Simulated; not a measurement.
**CH₄ (singlet): one geometry, many settings at scale of all distances = 1.784**

Aim: run CH₄ (singlet) at one geometry under a spread of methods and options, and see what each costs and gives.

Program: an electronic-structure code, Gaussian basis. Level of theory: the settings change from run to run. These are calculated values, not measurements.

16 further runs of the same task are left out: 2 for a known fault of the program, 12 that didn't finish, 2 set aside as unsound or not needed. Runs told in other sessions of the task aren't counted.

## (1) What is computed

The geometry derives from a PBE0/def2-TZVP stationary point (not a proven minimum). All distances are scaled together.

5 atoms, charge 0, spin multiplicity 1.

Atoms are counted from 1 here; the program's logs count them from 0.

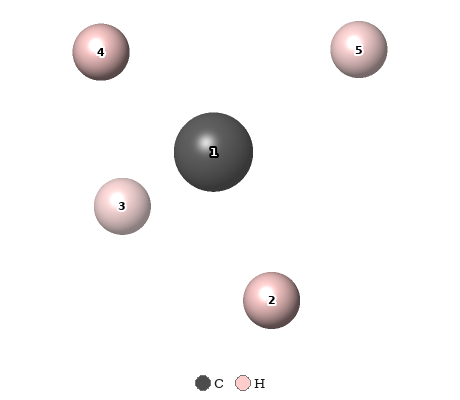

The geometry (carbon dark grey, hydrogen pink); atoms are numbered from 1 in the order of the file.

## (2) CASSCF(4,5)/STO-3G

in.yaml reads:

```yaml
crystal:
  periodic: [false, false, false]
  atoms:
    - {symbol: C, position_ang: [0.000000, 0.000000, 0.000000]}
    - {symbol: H, position_ang: [1.120418, 1.123939, 1.122533]}
    - {symbol: H, position_ang: [-1.126740, -1.118089, 1.122046]}
    - {symbol: H, position_ang: [-1.117844, 1.120647, -1.128375]}
    - {symbol: H, position_ang: [1.124167, -1.126497, -1.116203]}
basis:
  gaussian: {orbitals: STO-3G}
correlation: {active_space: {window: {electrons: 4, orbitals: 5}}}
scf: {lower_state_search: off}
output: {forces: true}
```

Started as:

```
$ dft run in.yaml --threads 1 --pin off --events-out ev --progress --plain --max-ram 2393MiB
```

The program printed:

```text
Functional definition: HF
  name "HF"
  cite "Fock, Z. Phys. 61, 126 (1930) doi:10.1007/BF01340294"
  parent pbe
  exchange = exact_x
  correlation = 0
these checks for a lower state are left out or cut short: stability, starts, cluster_reference, orbital_swaps, neighbouring_geometries, increment
116 factors; integrals over basis functions are off by at most 1.4e-6 eV
mean field evaluation 1: about -1055.9156 eV, gradient 2.2e1 eV
mean field evaluation 2: about -1055.9005 eV, gradient 2.2e1 eV
mean field evaluation 4: about -1058.5244 eV, gradient 2.1e0 eV
mean field evaluation 8: about -1058.5551 eV, gradient 1.6e-1 eV
mean field -1058.55523171 eV, -38.9011872507 hartree, gradient 2.1e-6 eV, S^2 0.000000; 0 other end points of the search recorded, 0 dependent functions left out
reference -1058.55523171 eV, -38.9011872507 hartree; 5, 5 occupied and 4, 4 virtual orbitals, 116 factors
state -1063.44650129 eV, -39.0809380923 hartree
the calculation of the forces begins
WARN: the results are in doubt because the forces break the atoms' symmetry
Total energy: -1063.44650129 eV, -39.0809380923 hartree
Atom 0 at     0.000000     0.000000     0.000000 Å, force     2.001274     2.007563     2.005057 eV/Å
Atom 1 at     1.120418     1.123939     1.122533 Å, force    -3.914458    -3.926760    -3.921848 eV/Å
Atom 2 at    -1.126740    -1.118089     1.122046 Å, force     1.740239     1.727862    -1.550997 eV/Å
Atom 3 at    -1.117844     1.120647    -1.128375 Å, force     1.727217    -1.548833     1.742802 eV/Å
Atom 4 at     1.124167    -1.126497    -1.116203 Å, force    -1.554271     1.740168     1.724986 eV/Å
Dipole moment:    -0.052591    -0.052756    -0.052690 e Å
In doubt: the forces break the atoms' symmetry
Checks for a lower state left out: stability, starts, cluster_reference, orbital_swaps, neighbouring_geometries, increment
```

Wall time 0.09 s (1 thread of Arm Neoverse V2, shared host).

From the report: 100 determinants; active occupations 1.61, 1.61, 0.46, 0.16, 0.16. The program marks this result as in doubt; its last lines say why.

## (3) HF/6-31G*

in.yaml, as its differences from that of step 2:

```diff
@@ -9,5 +9,5 @@
 basis:
-  gaussian: {orbitals: STO-3G}
-correlation: {active_space: {window: {electrons: 4, orbitals: 5}}}
-scf: {lower_state_search: off}
-output: {forces: true}
+  gaussian: {orbitals: "6-31G*"}
+magnetization: {spin_polarized: true, initial_magnetization: 0}
+hamiltonian: {xc: hf}
+output: {forces: true, orbitals: {seedname: orbitals}}
```

The command is unchanged.

The program printed:

```text
Functional definition: HF
  name "HF"
  cite "Fock, Z. Phys. 61, 126 (1930) doi:10.1007/BF01340294"
  parent pbe
  exchange = exact_x
  correlation = 0
270 factors; integrals over basis functions are off by at most 2.5e-4 eV
mean field evaluation 1: about -1077.2938 eV, gradient 6.3e0 eV
mean field evaluation 2: about -1077.2944 eV, gradient 6.3e0 eV
mean field evaluation 4: about -1077.6533 eV, gradient 8.6e-1 eV
mean field evaluation 8: about -1077.6679 eV, gradient 6.1e-4 eV
mean field evaluation 16: about -1077.8910 eV, gradient 1.5e0 eV
mean field evaluation 32: about -1080.2142 eV, gradient 3.0e-2 eV
mean field evaluation 64: about -1080.5216 eV, gradient 1.7e-1 eV
mean field evaluation 96: about -1078.1194 eV, gradient 2.5e0 eV
mean field evaluation 128: about -1072.4467 eV, gradient 1.2e1 eV
mean field -1080.52258865 eV, -39.7084727285 hartree, gradient 2.2e-5 eV, S^2 2.275028; 10 other end points of the search recorded, 0 dependent functions left out
the calculation of the forces begins
reference -1080.52258865 eV, -39.7084727285 hartree; 5, 5 occupied and 18, 18 virtual orbitals, 270 factors
WARN: the results are in doubt because the forces break the atoms' symmetry
Total energy: -1080.52258865 eV, -39.7084727285 hartree
Atom 0 at     0.000000     0.000000     0.000000 Å, force    -0.180274    -0.178890     0.179525 eV/Å
Atom 1 at     1.120418     1.123939     1.122533 Å, force    -0.632803    -0.635332    -0.733697 eV/Å
Atom 2 at    -1.126740    -1.118089     1.122046 Å, force     0.717117     0.711611    -0.714130 eV/Å
Atom 3 at    -1.117844     1.120647    -1.128375 Å, force     0.731048    -0.633326     0.637859 eV/Å
Atom 4 at     1.124167    -1.126497    -1.116203 Å, force    -0.635087     0.735937     0.630442 eV/Å
Dipole moment:    -0.019785    -0.019633     0.019702 e Å
In doubt: the forces break the atoms' symmetry
```

Run time: 0.24 s. Hardware: 1 thread of Arm Neoverse V2, shared host.

From the report: ⟨S²⟩ of the determinant 2.275 (pure singlet: 0.00). The determinant of HF (⟨S²⟩ 2.28) is far from a pure spin state, so its energy mixes those of several spin states; that is harmless only where they are near-degenerate. Mind the lines of doubt at the end of the log.

## (4) NEVPT4(SD)(10,6)/STO-3G

in.yaml, as its differences from that of step 3:

```diff
@@ -9,5 +9,4 @@
 basis:
-  gaussian: {orbitals: "6-31G*"}
-magnetization: {spin_polarized: true, initial_magnetization: 0}
-hamiltonian: {xc: hf}
-output: {forces: true, orbitals: {seedname: orbitals}}
+  gaussian: {orbitals: STO-3G}
+correlation: {method: fic_nevpt4_sd, electrons: all, active_space: {window: {electrons: 10, orbitals: 6}}}
+scf: {lower_state_search: full}
```

Same command.

The program printed:

```text
Functional definition: HF
  name "HF"
  cite "Fock, Z. Phys. 61, 126 (1930) doi:10.1007/BF01340294"
  parent pbe
  exchange = exact_x
  correlation = 0
116 factors; integrals over basis functions are off by at most 1.4e-6 eV
mean field evaluation 1: about -1055.9156 eV, gradient 2.2e1 eV
mean field evaluation 2: about -1055.9005 eV, gradient 2.2e1 eV
mean field evaluation 4: about -1058.5244 eV, gradient 2.1e0 eV
mean field evaluation 8: about -1058.5551 eV, gradient 1.6e-1 eV
mean field -1058.55523171 eV, -38.9011872507 hartree, gradient 2.1e-6 eV, S^2 0.000000; 0 other end points of the search recorded, 0 dependent functions left out; unrestricted orbitals would lower it
reference -1058.55523171 eV, -38.9011872507 hartree; 5, 5 occupied and 4, 4 virtual orbitals, 116 factors
state -1060.24692484 eV, -38.9633558269 hartree
state -1060.24692484 eV, -38.9633558269 hartree; corrected -1066.05449480 eV, -39.1767800860 hartree
Total energy: -1066.05449480 eV, -39.1767800860 hartree
```

Run time: 0.3 s. Hardware: 1 thread of Arm Neoverse V2, shared host.

From the report: 18 determinants; active occupations 2.00, 2.00, 2.00, 1.99, 1.60, 0.41.

## (5) MRCISD+Q(2,3)/cc-pVDZ

in.yaml, as its differences from that of step 4:

```diff
@@ -9,4 +9,4 @@
 basis:
-  gaussian: {orbitals: STO-3G}
-correlation: {method: fic_nevpt4_sd, electrons: all, active_space: {window: {electrons: 10, orbitals: 6}}}
-scf: {lower_state_search: full}
+  gaussian: {orbitals: cc-pVDZ}
+correlation: {method: fic_mrcisd_q, electrons: outside_noble_gas, active_space: {window: {electrons: 2, orbitals: 3}}}
+accuracy: high
```

Same command.

The program printed:

```text
Functional definition: HF
  name "HF"
  cite "Fock, Z. Phys. 61, 126 (1930) doi:10.1007/BF01340294"
  parent pbe
  exchange = exact_x
  correlation = 0
689 factors; integrals over basis functions are off by at most 2.2e-9 eV
mean field evaluation 1: about -1077.7262 eV, gradient 8.6e0 eV
mean field evaluation 2: about -1077.7276 eV, gradient 8.6e0 eV
mean field evaluation 4: about -1078.0699 eV, gradient 1.3e0 eV
mean field evaluation 8: about -1078.0842 eV, gradient 6.4e-4 eV
mean field -1078.08415834 eV, -39.6188620672 hartree, gradient 2.3e-8 eV, S^2 0.000000; 0 other end points of the search recorded, 0 dependent functions left out; unrestricted orbitals would lower it
reference -1078.08415834 eV, -39.6188620672 hartree; 5, 5 occupied and 29, 29 virtual orbitals, 689 factors
state -1079.55433225 eV, -39.6728899619 hartree
contracted CI cycle   1: correlation 0.00000000 eV, 0.0000000000 hartree, residual 1.58e1 eV
contracted CI cycle   2: correlation -4.75962850 eV, -0.1749131212 hartree, residual 4.73e0 eV
contracted CI cycle   3: correlation -5.37670795 eV, -0.1975903728 hartree, residual 2.42e0 eV
contracted CI cycle   4: correlation -5.52922920 eV, -0.2031954254 hartree, residual 9.75e-1 eV
contracted CI cycle   5: correlation -5.55020163 eV, -0.2039661478 hartree, residual 3.34e-1 eV
contracted CI cycle   6: correlation -5.55279144 eV, -0.2040613216 hartree, residual 1.31e-1 eV
contracted CI cycle   7: correlation -5.55322178 eV, -0.2040771364 hartree, residual 5.68e-2 eV
contracted CI cycle   8: correlation -5.55331976 eV, -0.2040807369 hartree, residual 3.01e-2 eV
contracted CI cycle   9: correlation -5.55334831 eV, -0.2040817861 hartree, residual 1.63e-2 eV
contracted CI cycle  10: correlation -5.55335460 eV, -0.2040820172 hartree, residual 7.17e-3 eV
contracted CI cycle  11: correlation -5.55335571 eV, -0.2040820583 hartree, residual 2.88e-3 eV
contracted CI cycle  12: correlation -5.55335588 eV, -0.2040820644 hartree, residual 1.17e-3 eV
contracted CI cycle  13: correlation -5.55335591 eV, -0.2040820654 hartree, residual 4.26e-4 eV
contracted CI cycle  14: correlation -5.55335591 eV, -0.2040820656 hartree, residual 1.57e-4 eV
contracted CI cycle  15: correlation -5.55335591 eV, -0.2040820656 hartree, residual 5.41e-5 eV
contracted CI cycle  16: correlation -5.55335591 eV, -0.2040820656 hartree, residual 1.72e-5 eV
contracted CI cycle  17: correlation -5.55335591 eV, -0.2040820656 hartree, residual 5.56e-6 eV
contracted CI cycle  18: correlation -5.55335591 eV, -0.2040820656 hartree, residual 1.99e-6 eV
contracted CI cycle  19: correlation -5.55335591 eV, -0.2040820656 hartree, residual 7.31e-7 eV
state -1079.55433225 eV, -39.6728899619 hartree; corrected -1086.25303576 eV, -39.9190627754 hartree
Total energy: -1086.25303576 eV, -39.9190627754 hartree
```

Run time: 0.87 s. Hardware: 1 thread of Arm Neoverse V2, shared host.

From the report: 9 determinants; active occupations 1.80, 0.20, 0.00.

## (6) CCSDT on RHF/cc-pVDZ

in.yaml, as its differences from that of step 5:

```diff
@@ -9,4 +9,5 @@
 basis:
-  gaussian: {orbitals: cc-pVDZ}
-correlation: {method: fic_mrcisd_q, electrons: outside_noble_gas, active_space: {window: {electrons: 2, orbitals: 3}}}
+  gaussian: {orbitals: cc-pVDZ, fitting: {mean_field: def2-universal-jkfit}}
+magnetization: {spin_polarized: false}
+correlation: {method: ccsdt, electrons: valence}
 accuracy: high
```

The command is unchanged.

The program printed:

```text
Functional definition: HF
  name "HF"
  cite "Fock, Z. Phys. 61, 126 (1930) doi:10.1007/BF01340294"
  parent pbe
  exchange = exact_x
  correlation = 0
147 factors; integrals over basis functions are off by at most 5.6e-1 eV
mean field evaluation 1: about -1077.7308 eV, gradient 8.6e0 eV
mean field evaluation 2: about -1077.9082 eV, gradient 7.3e0 eV
mean field evaluation 4: about -1078.0884 eV, gradient 2.9e-1 eV
mean field evaluation 8: about -1077.9081 eV, gradient 7.3e0 eV
mean field -1078.08901341 eV, -39.6190404880 hartree, gradient 6.1e-9 eV, S^2 0.000000; 0 other end points of the search recorded, 0 dependent functions left out; unrestricted orbitals would lower it
mean field evaluation 16: about -1078.4257 eV, gradient 5.7e0 eV
mean field evaluation 32: about -1078.2993 eV, gradient 1.4e0 eV
mean field evaluation 64: about -1080.6171 eV, gradient 2.1e0 eV
mean field evaluation 96: about -1079.5648 eV, gradient 3.3e0 eV
unrestricted determinant -1080.80435322 eV, -39.7188273853 hartree, S^2 2.2545
1 core orbitals not correlated: weight in the atoms' cores, before any rotation towards them, 1.000 or more for the frozen orbitals, at most 0.000 for the correlated occupied ones
reference -1078.08901341 eV, -39.6190404880 hartree; 4, 4 occupied and 29, 29 virtual orbitals, 147 factors
second order -6.12597764 eV of doubles, -0.00000000 eV of singles
cycle   1  -6.46523480 eV  change   -3.4e-1 eV  update   1.8e-1
cycle   2  -7.13305321 eV  change   -6.7e-1 eV  update   1.4e-1
cycle   3  -8.21013450 eV  change    -1.1e0 eV  update   6.7e-2
cycle   4  -8.10368648 eV  change    1.1e-1 eV  update   2.0e-2
cycle   5  -8.14115105 eV  change   -3.7e-2 eV  update   9.2e-3
cycle   6  -8.15929901 eV  change   -1.8e-2 eV  update   3.7e-3
cycle   7  -8.16274082 eV  change   -3.4e-3 eV  update   1.6e-3
cycle   8  -8.16355980 eV  change   -8.2e-4 eV  update   7.3e-4
cycle   9  -8.16426692 eV  change   -7.1e-4 eV  update   3.3e-4
cycle  10  -8.16376637 eV  change    5.0e-4 eV  update   1.8e-4
cycle  11  -8.16418038 eV  change   -4.1e-4 eV  update   9.3e-5
cycle  12  -8.16406312 eV  change    1.2e-4 eV  update   3.2e-5
cycle  13  -8.16412124 eV  change   -5.8e-5 eV  update   1.6e-5
cycle  14  -8.16409645 eV  change    2.5e-5 eV  update   4.4e-6
cycle  15  -8.16409940 eV  change   -2.9e-6 eV  update   1.7e-6
cycle  16  -8.16409867 eV  change    7.3e-7 eV  update   7.3e-7
cycle  17  -8.16409883 eV  change   -1.6e-7 eV  update   2.3e-7
cycle  18  -8.16409921 eV  change   -3.7e-7 eV  update   1.3e-7
cycle  19  -8.16409914 eV  change    6.9e-8 eV  update   7.6e-8
cycle  20  -8.16409916 eV  change   -2.2e-8 eV  update   5.1e-8
cycle  21  -8.16409911 eV  change    4.8e-8 eV  update   2.1e-8
cycle  22  -8.16409910 eV  change    8.8e-9 eV  update   1.1e-8
cycle  23  -8.16409910 eV  change   -1.3e-9 eV  update   3.9e-9
cycle  24  -8.16409910 eV  change    2.4e-9 eV  update   2.3e-9
cycle  25  -8.16409910 eV  change   -1.6e-9 eV  update   1.2e-9
cycle  26  -8.16409910 eV  change   4.5e-10 eV  update  8.9e-10
Total energy: -1086.25311252 eV, -39.9190655961 hartree
```

Run time: 1.6 s. Hardware: 1 thread of Arm Neoverse V2, shared host.

From the report: correlation -8.1641 eV; T1 0.027; largest double amplitude 0.16.

[end of part 1 of 2]
